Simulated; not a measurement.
# WS₂: a changed input and its effect

System: WS₂ (3 atoms in the cell).
Method of the first run: DFT PBEsol, scalar-relativistic, plane waves, PAW, no spin polarisation.

The structure derives from an entry of the Crystallography Open Database. Text and figures count atoms from 1; the logs count them from 0 in places.

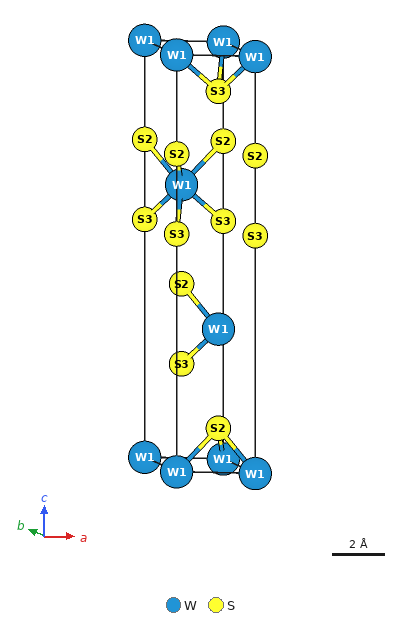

**Figure 1.** The input geometry (ball-and-stick view of the cell 3 times as large as that of the calculation, set on its symmetry axes, seen slightly off an axis; atoms are numbered from 1 in the order of the input). Near neighbours in the crystal (not all of them lie inside the picture): W has 6 S at 2.36 Å; S has 3 W at 2.36 Å.

**Input, the first run**
```yaml
crystal:
  lattice:
    - [1.5228090589, 0.87919422, 5.4637976271]
    - [-1.5228090589, 0.87919422, 5.4637976271]
    - [0.0, -1.7583884401, 5.4637976271]
  atoms:
    - { symbol: W, position: [-0.0005313493, -0.0005313493, -0.0005313493] }
    - { symbol: S, position: [0.761858854, 0.761858854, 0.761858854] }
    - { symbol: S, position: [0.5699724954, 0.5699724954, 0.5699724954] }
basis:
  ecutwfc: 420
kpoints:
  mp_grid: { grid: [12, 12, 12] }
hamiltonian:
  xc: pbesol
scf:
  occupations: { method: gaussian, width: 0.01 }
output:
  forces: true
  stress: true
  eigenvalues: true
relax:
  adjacent_minimum: "off"
  f_tol: 0.001
  max_steps: 60
  cell: { stress_tol: 0.02, p_target: 35.0 }
```

Launched with:
```bash
dft run input.yaml --threads 1 --pin off --max-ram 3072MiB --backend cpu --events-out ev --progress --plain --runs-dir out
```

Hardware: 1 thread of Intel Xeon (Granite Rapids), 192 GiB of memory available, shared host.

**Output, shortened to warnings, some set-up lines, iterations and results (the first run)**
```
Basis set: ecut = 420 eV, 841 PW (Γ), FFT grids on a1−a3, a2−a3, a3, exchange–correlation on 48×48×80 points (8 copies of the dense FFT grid, shifted against one another)
Symmetry: 6 space group operations
k-points: 189 of 1728 (time reversal used)
Initial density: superposition of atomic densities (neutral atoms: chi_scale 0, normalization atom), corrected by the library's trained network
[...]
SCF iter   1: F=—  HF=-12028.684879 eV  |F-HF|=—  |Δ(HF+E_count)|=         —  Δρ=7.83e-3  dr2=2.34e-2  ethr=1.77e-3  ⟨swp⟩=6.0  Hψ=18974  notcnv=0
SCF iter   2: F=—  HF=-12028.681386 eV  |F-HF|=—  |Δ(HF+E_count)|=   3.49e-3  Δρ=3.70e-3  dr2=6.92e-3  ethr=9.02e-5  ⟨swp⟩=2.2  Hψ=6410  notcnv=0
SCF iter   3: F=—  HF=-12028.681420 eV  |F-HF|=—  |Δ(HF+E_count)|=   3.48e-5  Δρ=1.54e-3  dr2=5.79e-4  ethr=2.66e-5  ⟨swp⟩=2.4  Hψ=4725  notcnv=0
SCF iter   4: F=—  HF=-12028.681538 eV  |F-HF|=—  |Δ(HF+E_count)|=   1.18e-4  Δρ=2.21e-4  dr2=6.26e-6  ethr=2.23e-6  ⟨swp⟩=2.0  Hψ=5276  notcnv=0
SCF iter   5: F=—  HF=-12028.681524 eV  |F-HF|=—  |Δ(HF+E_count)|=   1.40e-5  Δρ=2.20e-5  dr2=1.28e-7  ethr=2.41e-8  ⟨swp⟩=2.9  Hψ=6031  notcnv=0
[... 46 lines ...]
SCF iter   4: F=—  HF=-12028.104866 eV  |F-HF|=—  |Δ(HF+E_count)|=  2.18e-11  Δρ=1.21e-6  dr2=9.52e-10  ethr=1.15e-11  ⟨swp⟩=2.4  Hψ=5358  notcnv=0
SCF iter   5: F=—  HF=-12028.104866 eV  |F-HF|=—  |Δ(HF+E_count)|=  1.47e-10  Δρ=3.74e-7  dr2=2.42e-11  ethr=3.66e-12  ⟨swp⟩=2.0  Hψ=4270  notcnv=0
SCF iter   6: F=-12028.104866 eV  HF=-12028.104866 eV  |F-HF|=3.64e-12  |Δ(HF+E_count)|=  3.64e-12  Δρ=7.07e-8  dr2=1.58e-12  ethr=1.00e-12  ⟨swp⟩=6.0  Hψ=13998  notcnv=0
SCF 7 converged in 6 iterations: F = -12028.104866 eV  dr2 = 1.58e-12
relax step   7: F+E_penalty+E_count = -12028.10486599 eV  Δ(F+E_penalty+E_count) = +6.947e-4 eV  max|allowed force component| = 2.338e-4 eV/Å  Δτ_max = 0.0000 Å  P = +34.997 …
basis re-selected at this cell: Δ(F+E_penalty+E_count) = +6.947e-4 eV, ΔP = -0.007 GPa vs the last step (what re-selecting the basis moved, of the pressure what is left beyond the Pulay correction that the steps carried, after the strain that the cell walked since its last selection, with what the …
SCF converged after 6 iterations
Free energy (F): -12028.104866 eV
Harris-Foulkes:  -12028.104866 eV  (|F-HF|=3.64e-12)
Internal energy: -12028.104859 eV  (E = F + TS)
E sigma→0 (E₀):  -12028.104863 eV
Entropy (-TS):   -0.000007 eV (-0.002 meV/atom)
Fermi energy:    17.757130 eV
--- Per-component energies (eV) ---
  E_band       = -58.237945
  E_kinetic    = 682.718012
  E_local      = -1139.771833  (includes V_loc(G=0)·N_el)
  E_nonlocal   = 61.485537
  E_hartree    = 449.467818
  E_xc         = -465.019260
  E_vxc        = -423.275725  (∫ρ·V_xc dr)
  E_paw        = -9605.395763  (= ΣΔE_a)
  E_vpaw       = -138.329484  (= ΣTr[D̂ρ^β])
  E_aug_tail   = -0.000057  (compensation charges beyond the density's cutoff)
  E_ewald      = -2011.935005
  E_core_change = 0.345691  (= ΣΔE_core)
  E_smearing   = -0.000007  (= −TS)
  E_closure    = 0.000000  (closes the sum)
  Σ components = -12028.104866   (vs F -12028.104866, Δ=0.00e0)
--- Forces (eV/Å), atoms counted from 1 ---
  atom   1  W      0.00000000     0.00000000    -0.00019057
  atom   2  S     -0.00000000     0.00000000    -0.00004314
  atom   3  S     -0.00000000    -0.00000000     0.00023391
  max |Σ_I F_I| component: 2.00e-7 eV/Å
--- Stress (GPa, compression-positive) ---
       34.998379       0.000000      -0.000000
        0.000000      34.998379       0.000000
        0.000000       0.000000      34.992943
  P = ⅓ Tr σ = 34.9966 GPa (349.966 kbar)
--- Relaxed structure (6 steps of the walk, 6 accepted, 1 SCFs on fresh bases) ---
  F+E_penalty+E_count = -12028.10486599 eV   max|allowed force component| = 2.338e-4 eV/Å   (the final SCF, on the basis selected at the relaxed cell)
  cell:  # Å, volume = 40.3191 Å³
    - [1.4870754208558614, 0.8585633945203528, 5.263256657601815]
    - [-1.4870754208558614, 0.8585633945203528, 5.263256657601815]
[...]
```

For the second run the input was changed thus:
```diff
-  ecutwfc: 420
+  ecutwfc: "350 eV"
-  xc: pbesol
+  xc: lda
+  eigensolver: { kind: davidson }
```

Predict how the results change.

The total energies belong to different methods, so their difference says nothing on which is more stable or more accurate. The volume per atom goes from 13.44 to 13.27 Å³. The functional changes from PBEsol to LDA. The SCF takes 60 iterations over all geometry steps against 42.

**Output, shortened to warnings, some set-up lines, iterations and results (the second run)**
```
Warning: basis.ecutwfc = 350 eV is below the records' recommended 420 eV, and the density's cutoff is lower with it unless basis.ecutrho_ratio is high enough to keep the records' density cutoff: compare with a run at a higher cutoff
Basis set: ecut = 350 eV, 659 PW (Γ), FFT grids on a1−a3, a2−a3, a3
Symmetry: 6 space group operations
k-points: 189 of 1728 (time reversal used)
Initial density: superposition of atomic densities (neutral atoms: chi_scale 0, normalization atom), corrected by the library's trained network
[...]
SCF iter   1: F=—  HF=-11871.409379 eV  |F-HF|=—  |Δ(HF+E_count)|=         —  Δρ=9.26e-3  dr2=3.27e-2  ethr=1.77e-3  ⟨swp⟩=5.7  Hψ=13385  notcnv=0
SCF iter   2: F=—  HF=-11871.402895 eV  |F-HF|=—  |Δ(HF+E_count)|=   6.48e-3  Δρ=4.33e-3  dr2=8.59e-3  ethr=1.26e-4  ⟨swp⟩=3.5  Hψ=7815  notcnv=0  defer=21
SCF iter   3: F=—  HF=-11871.401939 eV  |F-HF|=—  |Δ(HF+E_count)|=   9.56e-4  Δρ=1.14e-3  dr2=5.83e-4  ethr=2.22e-6  ⟨swp⟩=2.4  Hψ=13718  notcnv=0
SCF iter   4: F=—  HF=-11871.401779 eV  |F-HF|=—  |Δ(HF+E_count)|=   1.60e-4  Δρ=2.63e-4  dr2=1.19e-5  ethr=2.22e-6  ⟨swp⟩=3.0  Hψ=7736  notcnv=0
SCF iter   5: F=—  HF=-11871.401779 eV  |F-HF|=—  |Δ(HF+E_count)|=   1.93e-7  Δρ=2.58e-5  dr2=1.66e-7  ethr=4.57e-8  ⟨swp⟩=3.0  Hψ=6107  notcnv=0
[... 68 lines ...]
SCF iter   9: F=-11870.784586 eV  HF=-11870.784586 eV  |F-HF|=7.28e-12  |Δ(HF+E_count)|=  5.46e-12  Δρ=1.34e-8  dr2=7.93e-14  ethr=1.00e-12  ⟨swp⟩=2.0  Hψ=5668  notcnv=0
SCF iter  10: F=-11870.784586 eV  HF=-11870.784586 eV  |F-HF|=3.64e-12  |Δ(HF+E_count)|=    0.00e0  Δρ=1.21e-9  dr2=1.01e-15  ethr=1.00e-12  ⟨swp⟩=2.0  Hψ=5668  notcnv=0
SCF iter  11: F=-11870.784586 eV  HF=-11870.784586 eV  |F-HF|=5.46e-12  |Δ(HF+E_count)|=  1.82e-12  Δρ=3.83e-10  dr2=6.41e-17  ethr=1.00e-12  ⟨swp⟩=2.0  Hψ=5668  notcnv=0
SCF 9 converged in 11 iterations: F = -11870.784586 eV  dr2 = 6.41e-17
relax step   9: F+E_penalty+E_count = -11870.78458639 eV  Δ(F+E_penalty+E_count) = +7.459e-5 eV  max|allowed force component| = 4.377e-4 eV/Å  Δτ_max = 0.0000 Å  P = +35.000 …
basis re-selected at this cell: Δ(F+E_penalty+E_count) = +7.459e-5 eV, ΔP = -0.002 GPa vs the last step (what re-selecting the basis moved, of the pressure what is left beyond the Pulay correction that the steps carried, after the strain that the cell walked since its last selection, with what the …
SCF converged after 11 iterations
Free energy (F): -11870.784586 eV
Harris-Foulkes:  -11870.784586 eV  (|F-HF|=5.46e-12)
Internal energy: -11870.784571 eV  (E = F + TS)
E sigma→0 (E₀):  -11870.784579 eV
Entropy (-TS):   -0.000015 eV (-0.005 meV/atom)
Fermi energy:    17.877265 eV
--- Per-component energies (eV) ---
  E_band       = -55.820998
  E_kinetic    = 685.896138
  E_local      = -1135.436991  (includes V_loc(G=0)·N_el)
  E_nonlocal   = 66.522084
  E_hartree    = 447.529670
  E_xc         = -466.066248
  E_vxc        = -425.329669  (∫ρ·V_xc dr)
  E_paw        = -9448.398070  (= ΣΔE_a)
  E_vpaw       = -142.531726  (= ΣTr[D̂ρ^β])
  E_aug_tail   = -0.000174  (compensation charges beyond the density's cutoff)
  E_ewald      = -2021.420528
  E_core_change = 0.589548  (= ΣΔE_core)
  E_smearing   = -0.000015  (= −TS)
  E_closure    = 0.000000  (closes the sum)
  Σ components = -11870.784586   (vs F -11870.784586, Δ=0.00e0)
--- Forces (eV/Å), atoms counted from 1 ---
  atom   1  W      0.00000000     0.00000000    -0.00004929
  atom   2  S     -0.00000000     0.00000000    -0.00039052
  atom   3  S     -0.00000000    -0.00000000     0.00043671
  max |Σ_I F_I| component: 3.10e-6 eV/Å
--- Stress (GPa, compression-positive) ---
       35.000292       0.000000      -0.000000
        0.000000      35.000292       0.000000
       -0.000000       0.000000      34.999144
  P = ⅓ Tr σ = 34.9999 GPa (349.999 kbar)
--- Relaxed structure (7 steps of the walk, 7 accepted, 2 SCFs on fresh bases) ---
  F+E_penalty+E_count = -11870.78458639 eV   max|allowed force component| = 4.377e-4 eV/Å   (the final SCF, on the basis selected at the relaxed cell)
  cell:  # Å, volume = 39.8149 Å³
    - [1.4815091286049296, 0.8553496941909706, 5.2365588593779995]
    - [-1.4815091286049296, 0.8553496941909706, 5.2365588593779995]
    - [-5.985847936363594e-34, -1.7106993884298627, 5.236558859370173]
  atoms:
    - { symbol: W, position: [-0.00037792168059548956, -0.00037792168059548956, -0.0003779216805954898] }
[...]
```

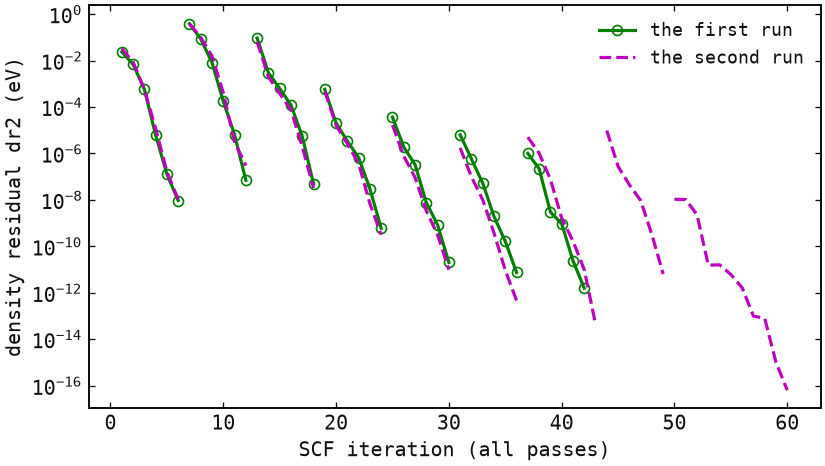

**Figure 2.** Convergence of the two runs: density residual dr2 against the SCF iteration. A break in a curve parts two SCF passes. The first run takes 42 iterations in all, and the second run takes 60.

**The two runs side by side**

```csv
quantity,the first run,the second run
outcome,converged,converged
free energy per atom (eV),−4009.3683,−3956.9282
gap on the mesh (eV),0.00,0.00
pressure (GPa),35.00,35.00
volume per atom (Å³),13.44,13.27
largest force (eV/Å),0.000,0.000
SCF iterations,42,60
irreducible k-points,189,189
wall time (shared host),49 s,55 s
```

For both runs: Spin–orbit coupling is left out, which matters for W. For the first run: The cell was relaxed to the target pressure of the input; what is minimised is then the enthalpy E + pV. For the second run: These settings are looser than, or depart from, a standard set-up, so the numbers are not reference values for this system. Warnings: the cutoff is below the recommended one.
